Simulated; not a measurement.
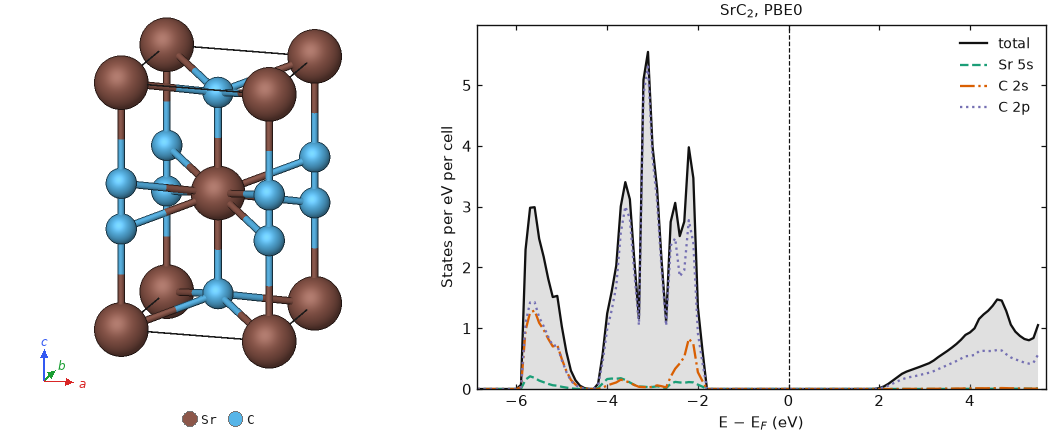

Density of states, beside the structure. Energies are counted from the Fermi level. The partial curves are projected on Löwdin-orthogonalised atomic shells; they sum to less than the total at higher energies, where shells without a projector contribute.

Input of the run:

```
crystal:
  lattice:
    - [-2.0615897824, 2.0615897824, 3.4028562501]
    - [2.0615897824, -2.0615897824, 3.4028562501]
    - [2.0615897824, 2.0615897824, -3.4028562501]
  atoms:
    - { symbol: Sr, position: [0.0, 0.0, 0.0] }
    - { symbol: C, position: [0.4073486944, 0.4073486944, 0.0] }
    - { symbol: C, position: [0.5926513056, 0.5926513056, 0.0] }
basis:
  ecutwfc: 420
kpoints:
  mp_grid: { grid: [6, 6, 6] }
  band_path:
    path:
      - [[0.0, 0.0, 0.0], [0.0, 0.0, 0.5], [0.25, 0.25, 0.25], [0.0, 0.5, 0.0], [0.0, 0.0, 0.0], [0.5, 0.5, -0.5], [0.34176082, 0.65823918, -0.34176082]]
      - [[-0.34176082, 0.34176082, 0.34176082], [0.0, 0.0, 0.0]]
      - [[0.0, 0.0, 0.5], [-0.18352165, 0.18352165, 0.5]]
      - [[0.5, 0.5, -0.18352165], [0.5, 0.5, -0.5]]
    npoints: 4
hamiltonian:
  xc: pbe0
scf:
  occupations: { method: gaussian, width: 0.02 }
output:
  forces: true
  stress: true
  eigenvalues: true
  populations: true
  dos: { projected: true, de: 0.02 }
  bader: false
```

**Metal or insulator, going by the density of states?**

There is a gap; over the k points computed it is 3.70 eV.

**Where is the tallest peak in the window, and which states make it?**

The tallest peak in the window is at −3.1 eV; by projected weight it is C 2p almost alone.

**Which states form the top of the valence band?**

By projected weight, the top eV of the valence band is C 2p (80 %) and C 2s (15 %).

The atoms aren't at rest in this cell (largest force 0.9 eV/Å), so the relaxed material can differ.

Timing: a run of the PBE0 single point behind this (3 atoms in its input) needed 3.6 min of wall time on 2 threads of Arm Neoverse V1. Command: `dft run input.yaml --threads 2 --pin off --max-ram 5120MiB --backend cpu --events-out ev --progress --plain --runs-dir out`. The host was shared, and the program was a development build.
